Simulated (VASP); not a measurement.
# C on the N site in AlN, part 5 of 18

How easily does C on the N site form in AlN? The host is relaxed first, then a supercell is run with and without the defect. The start is a cell from a database of measured crystal structures.

VASP 6.6.1, plane waves and PAW; the level of theory is named at each step.

So far. Step 2 (The host at zero pressure): The run ended after 3 ionic steps, 0.009 eV below its first step, once forces and stress met EDIFFG = -0.02. Step 4 (The supercell without the defect): The perfect cell has a gap of 4.05 eV on this mesh, with its valence-band top at 5.979 eV, and charged states follow.

The database entry behind the starting cell differs from later determinations by our own check (inner coordinate u about 0.002 short), so it need not match the best structure at ambient conditions.

### Step 5. Reference C

This step: PBE; plane waves and PAW (C) (VASP 6.6.1).

System of this step: C. It takes space group Fd-3m (No. 227, cubic). Conventional cell: a = 3.570 Å, b = 3.570 Å, c = 3.570 Å, α = 90.00°, β = 90.00°, γ = 90.00°. Nearest to C lie 4 C at 1.55 Å.

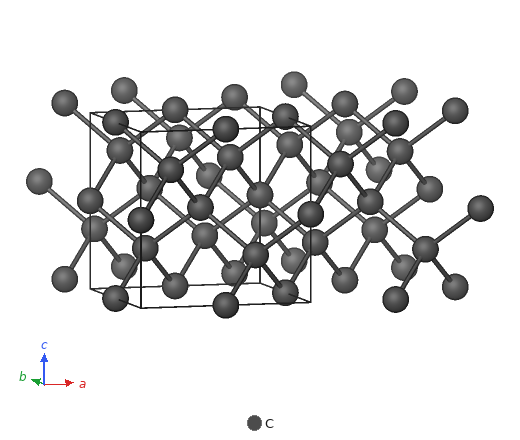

The cell of this step (carbon dark grey). 2×2×1 conventional cells are drawn. Some periodic images of atoms are drawn too.

The reference for C is its crystal, relaxed at the cutoff of the large cell.

File INCAR:

```
SYSTEM = C
PREC = Normal
ENCUT = 400
EDIFF = 1E-05
NELM = 120
ISMEAR = 0
SIGMA = 0.1
LREAL = Auto
ALGO = Fast
GGA = PE
NBANDS = 10
LORBIT = 11
LWAVE = .FALSE.
LCHARG = .FALSE.
IBRION = 2
NSW = 25
ISIF = 3
EDIFFG = -0.02
POTIM = 0.4
```

File POSCAR:

```
C
1.0
    0.0000000000      1.7850000000      1.7850000000
    1.7850000000      0.0000000000      1.7850000000
    1.7850000000      1.7850000000      0.0000000000
C
2
Direct
    0.0000000000      0.0000000000      0.0000000000
    0.2500000000      0.2500000000      0.2500000000
```

File KPOINTS:

```
Automatic mesh
0
Gamma
13 13 13
0 0 0
```

PAW data sets: C (PBE family, release 64).

Command:

```console
$ export OMP_NUM_THREADS=5
$ mpirun -np 1 vasp_std
```

The program printed:

```text
[banner, memory and clock lines left out]
running    1 mpi-ranks, on    1 nodes
 distrk:  each k-point on    1 cores,    1 groups
 distr:  one band on    1 cores,    1 groups
 Offloading initialized ...    1 GPUs detected
 POSCAR found type information on POSCAR C
 POSCAR found :  1 types and       2 ions
|                                                                             |
|               ----> ADVICE to this user running VASP <----                  |
|                                                                             |
|     You have a (more or less) 'small supercell' and for smaller cells       |
|     it is recommended to use the reciprocal-space projection scheme!        |
|     The real-space optimization is not efficient for small cells and it     |
|     is also less accurate ...                                               |
|     Therefore, set LREAL=.FALSE. in the INCAR file.                         |
|                                                                             |

 LDA part: xc-table for (Slater+PW92), standard interpolation
 POSCAR, INCAR and KPOINTS ok, starting setup
 FFT: planning ... GRIDC
 FFT: planning ... GRID_SOFT
 FFT: planning ... GRID
 WAVECAR not read
 entering main loop
       N       E                     dE             d eps       ncg     rms          rms(c)
DAV:   1    -0.330144762740E+01   -0.33014E+01   -0.41886E+03  1754   0.636E+02
DAV:   2    -0.185452966757E+02   -0.15244E+02   -0.14552E+02  2302   0.107E+02
DAV:   3    -0.188203501685E+02   -0.27505E+00   -0.27462E+00  1984   0.114E+01
DAV:   4    -0.188208212334E+02   -0.47106E-03   -0.47105E-03  1814   0.551E-01
DAV:   5    -0.188208216914E+02   -0.45809E-06   -0.45808E-06  1908   0.167E-02    0.558E+00
RMM:   6    -0.183531571661E+02    0.46766E+00   -0.18379E-01  1680   0.319E+00    0.333E+00
RMM:   7    -0.181945668189E+02    0.15859E+00   -0.27381E-01  1680   0.412E+00    0.741E-01
RMM:   8    -0.181966539673E+02   -0.20871E-02   -0.91563E-03  1680   0.989E-01    0.619E-02
RMM:   9    -0.181967210222E+02   -0.67055E-04   -0.56995E-04  1677   0.237E-01    0.256E-02
RMM:  10    -0.181967284058E+02   -0.73835E-05   -0.54819E-05  1645   0.633E-02
   1 F= -.18196728E+02 E0= -.18196728E+02  d E =-.181967E+02
 curvature:   0.00 expect dE= 0.000E+00 dE for cont linesearch  0.000E+00
 trial: gam= 0.00000 g(F)=  0.148E-44 g(S)=  0.283E-02 ort = 0.000E+00 (trialstep = 0.100E+01)
 search vector abs. value=  0.283E-02
 bond charge predicted
       N       E                     dE             d eps       ncg     rms          rms(c)
DAV:   1    -0.181976196367E+02   -0.89861E-03   -0.44062E-02  1876   0.180E+00    0.192E-01
RMM:   2    -0.181971374744E+02    0.48216E-03   -0.41967E-04  1680   0.182E-01    0.108E-01
RMM:   3    -0.181969332048E+02    0.20427E-03   -0.23679E-04  1680   0.120E-01    0.100E-02
RMM:   4    -0.181969340215E+02   -0.81668E-06   -0.98497E-06  1241   0.332E-02
   2 F= -.18196934E+02 E0= -.18196934E+02  d E =-.205616E-03
 trial-energy change:   -0.000206  1 .order   -0.000089   -0.002829    0.002652
 step:   0.5479(harm=  0.5162)  dis= 0.00000  next Energy=   -18.197523 (dE=-0.794E-03)
 bond charge predicted
       N       E                     dE             d eps       ncg     rms          rms(c)
DAV:   1    -0.181976800031E+02   -0.74680E-03   -0.87760E-03  1824   0.801E-01    0.858E-02
RMM:   2    -0.181975840805E+02    0.95923E-04   -0.81961E-05  1678   0.796E-02    0.481E-02
RMM:   3    -0.181975419321E+02    0.42148E-04   -0.47319E-05  1657   0.537E-02    0.421E-03
RMM:   4    -0.181975418305E+02    0.10164E-06   -0.19685E-06   974   0.148E-02
   3 F= -.18197542E+02 E0= -.18197542E+02  d E =-.813425E-03
 curvature:  -0.26 expect dE=-0.646E-06 dE for cont linesearch -0.646E-06
 trial: gam= 0.00000 g(F)=  0.410E-44 g(S)=  0.251E-05 ort =-0.843E-04 (trialstep = 0.910E+00)
 search vector abs. value=  0.251E-05
 reached required accuracy - stopping structural energy minimisation
```

It took 3.1 min on 1 × NVIDIA H100 80GB HBM3, 81559 MiB with 1 MPI rank of AMD EPYC 7R13 (Zen 3), card shared with another run, shared host; peak memory 1.7 GiB.

OUTCAR, selected parts (step 5):

```text
   k-points           NKPTS =     84   k-points in BZ     NKDIM =     84   number of bands    NBANDS=     10

   ENCUT  =  400.0 eV  29.40 Ry    5.42 a.u.   4.12  4.12  4.12*2*pi/ulx,y,z

   NELECT =       8.0000    total number of electrons

 E-fermi :  10.2055

 k-point     1 :       0.0000    0.0000    0.0000
  band No.  band energies     occupation
      1     -11.7462      2.00000
      2       9.8119      2.00000
      3       9.8130      2.00000
      4       9.8130      2.00000
      5      15.4107      0.00000
      6      15.4126      0.00000
      7      15.4126      0.00000
      8      23.2151      0.00000
      9      29.1440      0.00000
    ...

  Total        0.0065901      0.0065901      0.0065901     -0.0000000      0.0000000      0.0000000
  in kB        0.9347765      0.9347765      0.9347765     -0.0000000      0.0000000      0.0000000
  external PRESSURE =       0.9347765 kB  Pullay stress =       0.0000000 kB

 POSITION                                       TOTAL-FORCE (eV/Angst)
 -----------------------------------------------------------------------------------
      0.00000      0.00000      0.00000        -0.000000     -0.000000     -0.000000
      0.89041      0.89041      0.89041         0.000000      0.000000      0.000000
 -----------------------------------------------------------------------------------
    total drift:                                0.000000      0.000000      0.000000

  FREE ENERGIE OF THE ION-ELECTRON SYSTEM (eV)
  ---------------------------------------------------
  free  energy   TOTEN  =       -18.1975418305 eV

  energy  without entropy=      -18.1975418305  energy(sigma->0) =      -18.19754183

[... 1 part as in an earlier step ...]

[... 15 further parts left out ...]
```

CONTCAR:

```
C
    1.000000000000000
     0.0000000000000000    1.7808280640566754    1.7808280640566754
     1.7808280640566754    0.0000000000000000    1.7808280640566754
     1.7808280640566754    1.7808280640566754   -0.0000000000000000
  C
     2
Direct
     0.0000000000000000    0.0000000000000000    0.0000000000000000
     0.2500000000000000    0.2500000000000000    0.2500000000000000
```

The run keeps the 48 symmetry operations of its start, so it cannot find a distortion of lower symmetry.

Relaxation path:

| step | energy less that of the first step (eV) | largest force (eV/Å) | pressure (GPa) | volume (Å³) |
| --- | --- | --- | --- | --- |
| 1 | 0.0000 | 0.0000 | -3.11 | 11.37 |
| 2 | -0.0002 | 0.0000 | 2.96 | 11.23 |
| 3 | -0.0008 | 0.0000 | 0.09 | 11.30 |

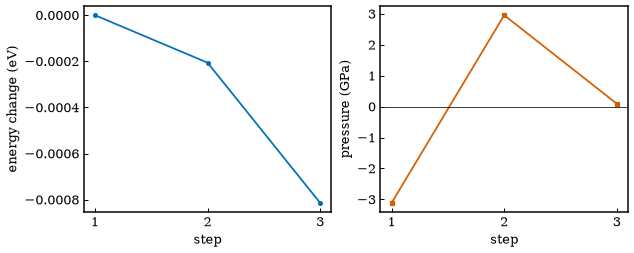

Energy and pressure along the relaxation.

| conventional cell, symmetrised | before | after | change |
| --- | --- | --- | --- |
| a (Å) | 3.570 | 3.562 | -0.2 % |
| b (Å) | 3.570 | 3.562 | -0.2 % |
| c (Å) | 3.570 | 3.562 | -0.2 % |
| volume (Å³/atom) | 5.69 | 5.65 | -0.7 % |

The relaxed structure:

```cif
data_structure
_symmetry_space_group_name_H-M 'P 1'
_symmetry_Int_Tables_number 1
_cell_length_a 2.5185
_cell_length_b 2.5185
_cell_length_c 2.5185
_cell_angle_alpha 60.000
_cell_angle_beta 60.000
_cell_angle_gamma 60.000
_cell_volume 11.30
loop_
_atom_site_label
_atom_site_type_symbol
_atom_site_fract_x
_atom_site_fract_y
_atom_site_fract_z
_atom_site_occupancy
C1 C 0.00000 0.00000 0.00000 1
C2 C 0.25000 0.25000 0.25000 1
```

This step gave:

| Quantity | Value |
| --- | --- |
| electronic cycles | 18 |
| electrons | 8 |
| free energy (TOTEN) | -18.20 eV |
| Fermi energy | 10.21 eV |
| gap on the k-mesh | 4.131 eV |
| least direct gap on the k-mesh | 5.598 eV |

The run ended after 3 ionic steps, 0.001 eV below its first step, once forces and stress met EDIFFG = -0.02.

Energy at zero smearing: -18.19754 eV.

### Step 6. Relaxing the atoms

This step: PBE; plane waves and PAW (N) (VASP 6.6.1).

System of this step: N2. The cell holds 2 atoms: 2 N. Its edges and angles: a = 11.000 Å, b = 11.500 Å, c = 14.000 Å, α = 90.0°, β = 90.0°, γ = 90.0°. Vacuum lies along a, b and c.

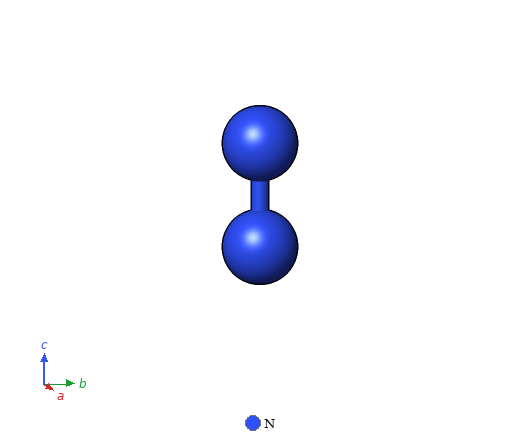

The cell of this step (nitrogen blue).

The reference for N is the N2 molecule, relaxed in a box at the cutoff of the large cell.

File INCAR:

```
SYSTEM = N
PREC = Normal
ENCUT = 400
EDIFF = 1E-05
NELM = 120
ISMEAR = 0
SIGMA = 0.01
LREAL = Auto
ALGO = Fast
GGA = PE
NBANDS = 11
LORBIT = 11
LWAVE = .FALSE.
LCHARG = .FALSE.
IBRION = 2
NSW = 20
ISIF = 2
EDIFFG = -0.03
POTIM = 0.4
MAXMIX = 40
ISYM = 0
```

File POSCAR:

```
N
1.0
   11.0000000000      0.0000000000      0.0000000000
    0.0000000000     11.5000000000      0.0000000000
    0.0000000000      0.0000000000     14.0000000000
N
2
Direct
    0.5000000000      0.5000000000      0.4607142900
    0.5000000000      0.5000000000      0.5392857100
```

File KPOINTS:

```
Automatic mesh
0
Gamma
1 1 1
0 0 0
```

Potentials, in the order of the species: N (PBE family, release 64).

Command:

```console
$ export OMP_NUM_THREADS=5
$ mpirun -np 1 vasp_gam
```

The program printed:

```text
[banner, memory and clock lines left out]
running    1 mpi-ranks, on    1 nodes
 distrk:  each k-point on    1 cores,    1 groups
 distr:  one band on    1 cores,    1 groups
 Offloading initialized ...    1 GPUs detected
 POSCAR found type information on POSCAR N
 POSCAR found :  1 types and       2 ions
 [... a notice as in an earlier step ...]

 LDA part: xc-table for (Slater+PW92), standard interpolation
 POSCAR, INCAR and KPOINTS ok, starting setup
 FFT: planning ... GRIDC
 FFT: planning ... GRID_SOFT
 FFT: planning ... GRID
 WAVECAR not read
 entering main loop
       N       E                     dE             d eps       ncg     rms          rms(c)
DAV:   1     0.101097125339E+03    0.10110E+03   -0.20128E+03    30   0.382E+02
DAV:   2     0.208286956012E+02   -0.80268E+02   -0.79955E+02    41   0.792E+01
DAV:   3    -0.150165485852E+02   -0.35845E+02   -0.35819E+02    33   0.776E+01
DAV:   4    -0.174745066228E+02   -0.24580E+01   -0.24576E+01    38   0.235E+01
DAV:   5    -0.174769559665E+02   -0.24493E-02   -0.24490E-02    28   0.743E-01    0.804E+00
RMM:   6    -0.167493307295E+02    0.72763E+00   -0.88937E-01    22   0.605E+00    0.456E+00
RMM:   7    -0.165902783068E+02    0.15905E+00   -0.11972E+00    22   0.674E+00    0.118E+00
RMM:   8    -0.165867024996E+02    0.35758E-02   -0.21561E-01    22   0.327E+00    0.506E-01
RMM:   9    -0.165788195576E+02    0.78829E-02   -0.25872E-02    22   0.120E+00    0.648E-02
RMM:  10    -0.165808203533E+02   -0.20008E-02   -0.93405E-03    22   0.585E-01    0.118E-01
RMM:  11    -0.165817158025E+02   -0.89545E-03   -0.16325E-03    22   0.298E-01    0.213E-02
RMM:  12    -0.165820051179E+02   -0.28932E-03   -0.15353E-04    22   0.822E-02    0.142E-02
RMM:  13    -0.165831212375E+02   -0.11161E-02   -0.22087E-04    21   0.707E-02    0.876E-03
RMM:  14    -0.165832705663E+02   -0.14933E-03   -0.12400E-04    22   0.369E-02    0.531E-03
RMM:  15    -0.165835569247E+02   -0.28636E-03   -0.28007E-05    20   0.294E-02    0.994E-03
RMM:  16    -0.165836177900E+02   -0.60865E-04   -0.17893E-05    18   0.237E-02    0.201E-03
RMM:  17    -0.165836618207E+02   -0.44031E-04   -0.69826E-06    17   0.149E-02    0.408E-03
RMM:  18    -0.165836726301E+02   -0.10809E-04   -0.82973E-07    16   0.589E-03    0.349E-03
RMM:  19    -0.165836770417E+02   -0.44117E-05   -0.13354E-06    17   0.717E-03
   1 F= -.16583677E+02 E0= -.16583677E+02  d E =-.165837E+02
 curvature:   0.00 expect dE= 0.000E+00 dE for cont linesearch  0.000E+00
 trial: gam= 0.00000 g(F)=  0.613E+00 g(S)=  0.000E+00 ort = 0.000E+00 (trialstep = 0.100E+01)
 search vector abs. value=  0.613E+00
 bond charge predicted
       N       E                     dE             d eps       ncg     rms          rms(c)
DAV:   1    -0.149843872435E+02    0.15993E+01   -0.12058E+02    22   0.876E+01    0.430E+00
RMM:   2    -0.147597793364E+02    0.22461E+00   -0.10401E+00    22   0.819E+00    0.182E+00
RMM:   3    -0.148188655746E+02   -0.59086E-01   -0.87130E-02    22   0.286E+00    0.180E+00
RMM:   4    -0.147431435796E+02    0.75722E-01   -0.41146E-01    22   0.390E+00    0.166E-01
RMM:   5    -0.147478037863E+02   -0.46602E-02   -0.27215E-02    22   0.132E+00    0.172E-01
RMM:   6    -0.147488453754E+02   -0.10416E-02   -0.16852E-02    22   0.739E-01    0.730E-02
RMM:   7    -0.147496255082E+02   -0.78013E-03   -0.21165E-03    22   0.326E-01    0.501E-02
RMM:   8    -0.147496983113E+02   -0.72803E-04   -0.41642E-04    22   0.136E-01    0.269E-02
RMM:   9    -0.147497590916E+02   -0.60780E-04   -0.13057E-04    22   0.590E-02    0.277E-02
RMM:  10    -0.147497670588E+02   -0.79672E-05   -0.35208E-05    21   0.393E-02
   2 F= -.14749767E+02 E0= -.14749767E+02  d E =0.183391E+01
[...]
3 F= -.16607406E+02 E0= -.16607406E+02  d E =-.237291E-01
[...]
4 F= -.16607677E+02 E0= -.16607677E+02  d E =-.239997E-01
[...]
5 F= -.16607675E+02 E0= -.16607675E+02  d E =-.239982E-01
 curvature:  -0.05 expect dE=-0.342E-05 dE for cont linesearch -0.342E-05
 ZBRENT: accuracy reached
 trial: gam=-0.01088 g(F)=  0.741E-04 g(S)=  0.000E+00 ort = 0.674E-02 (trialstep = 0.816E+00)
 search vector abs. value=  0.907E-08
 bond charge predicted
       N       E                     dE             d eps       ncg     rms          rms(c)
DAV:   1    -0.166076761914E+02    0.66908E-06   -0.23378E-06    25   0.127E-02    0.122E-03
RMM:   2    -0.166076763180E+02   -0.12657E-06    0.00000E+00    10   0.156E-03
   6 F= -.16607676E+02 E0= -.16607676E+02  d E =-.107485E-05
 ZBRENT: can't locate minimum, use default step
 trial-energy change:   -0.000001  1 .order   -0.000001   -0.000001   -0.000001
 step:   3.2633(harm= 16.5540)  dis= 0.00004  next Energy=   -16.607682 (dE=-0.675E-05)
 reached required accuracy - stopping structural energy minimisation
```

Elapsed: 21 s, on 1 × NVIDIA H100 80GB HBM3, 81559 MiB with 1 MPI rank; peak memory 1.9 GiB.

From OUTCAR (step 6):

```text
   k-points           NKPTS =      1   k-points in BZ     NKDIM =      1   number of bands    NBANDS=     11

   ENCUT  =  400.0 eV  29.40 Ry    5.42 a.u.  17.94 18.75 22.83*2*pi/ulx,y,z

   NELECT =      10.0000    total number of electrons

 E-fermi :  -9.9757

 k-point     1 :       0.0000    0.0000    0.0000
  band No.  band energies     occupation
      1     -28.0900      2.00000
      2     -13.5190      2.00000
      3     -11.4592      2.00000
      4     -11.4582      2.00000
      5     -10.0947      2.00000
      6      -2.1182      0.00000
      7      -2.1172      0.00000
      8      -0.1830      0.00000
      9       0.5903      0.00000
     10       0.6143      0.00000
    ...

  Total       -1.0467342     -1.0084160     -1.1982518     -0.0000005      0.0000008     -0.0000017
  in kB       -0.9469530     -0.9122876     -1.0840270     -0.0000004      0.0000007     -0.0000015
  external PRESSURE =      -0.9810892 kB  Pullay stress =       0.0000000 kB

 POSITION                                       TOTAL-FORCE (eV/Angst)
 -----------------------------------------------------------------------------------
      5.50000      5.75000      6.44139        -0.000007      0.000003     -0.029466
      5.50000      5.75000      7.55861         0.000007     -0.000003      0.029466
 -----------------------------------------------------------------------------------
    total drift:                               -0.000008      0.000007     -0.000021

  FREE ENERGIE OF THE ION-ELECTRON SYSTEM (eV)
  ---------------------------------------------------
  free  energy   TOTEN  =       -16.6076763180 eV

  energy  without entropy=      -16.6076763180  energy(sigma->0) =      -16.60767632

[... 1 part as in an earlier step ...]

[... 7 further parts left out ...]
```

CONTCAR:

```
N
    1.000000000000000
    11.0000000000000000    0.0000000000000000    0.0000000000000000
     0.0000000000000000   11.5000000000000000    0.0000000000000000
     0.0000000000000000    0.0000000000000000   14.0000000000000000
  N
     2
Direct
     0.4999999892246277    0.5000000045928255    0.4600990085418496
     0.5000000107753724    0.4999999954071745    0.5399009914581504
```

The steps of the relaxation:

| step | energy less that of the first step (eV) | largest force (eV/Å) |
| --- | --- | --- |
| 1 | 0.0000 | 2.8181 |
| 2 | 1.8339 | 14.3368 |
| 3 | -0.0237 | 0.2796 |
| 4 | -0.0240 | 0.0352 |
| 5 | -0.0240 | 0.0310 |
| 6 | -0.0240 | 0.0295 |

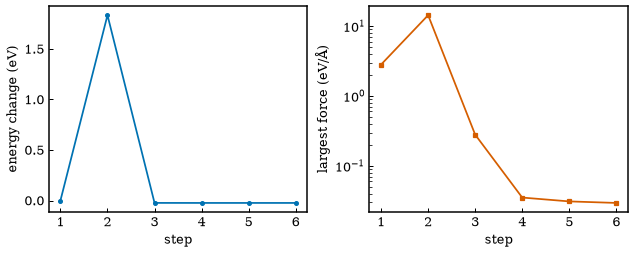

Energy and largest force along the relaxation.

The relaxed structure:

```xyz
2
Lattice="11.0000 0.0000 0.0000 0.0000 11.5000 0.0000 0.0000 0.0000 14.0000" Properties=species:S:1:pos:R:3
N     5.5000    5.7500    6.4414
N     5.5000    5.7500    7.5586
```

Numbers from this step:

* electronic cycles: 47
* electrons: 10
* free energy (TOTEN): -16.61 eV
* gap between the highest filled and lowest empty level: 7.976 eV

The run ended after 6 ionic steps, 0.024 eV below its first step, once the forces on the free atoms met EDIFFG = -0.03.

Energy at zero smearing: -16.60768 eV.

(Continued in part 6 of 18.)

[Lines on the potential files, build, host, timing and source positions are cut from VASP's logs without a mark.]

[Logs are printed without paths, hosts, clocks, repeated set-up lines and the standing remarks that a program may print on its own settings, such as how far it seeks lower states.]

[Hosts, paths, dates, database ids (printed as entryN), source tags and the programs' standing remarks are cut or masked in the printed files.]

[Runs that stopped without an error message from VASP are left out.]

[In band tables of VASP the shares of atoms and orbitals are scaled to a sum of 1 inside the atoms' spheres.]
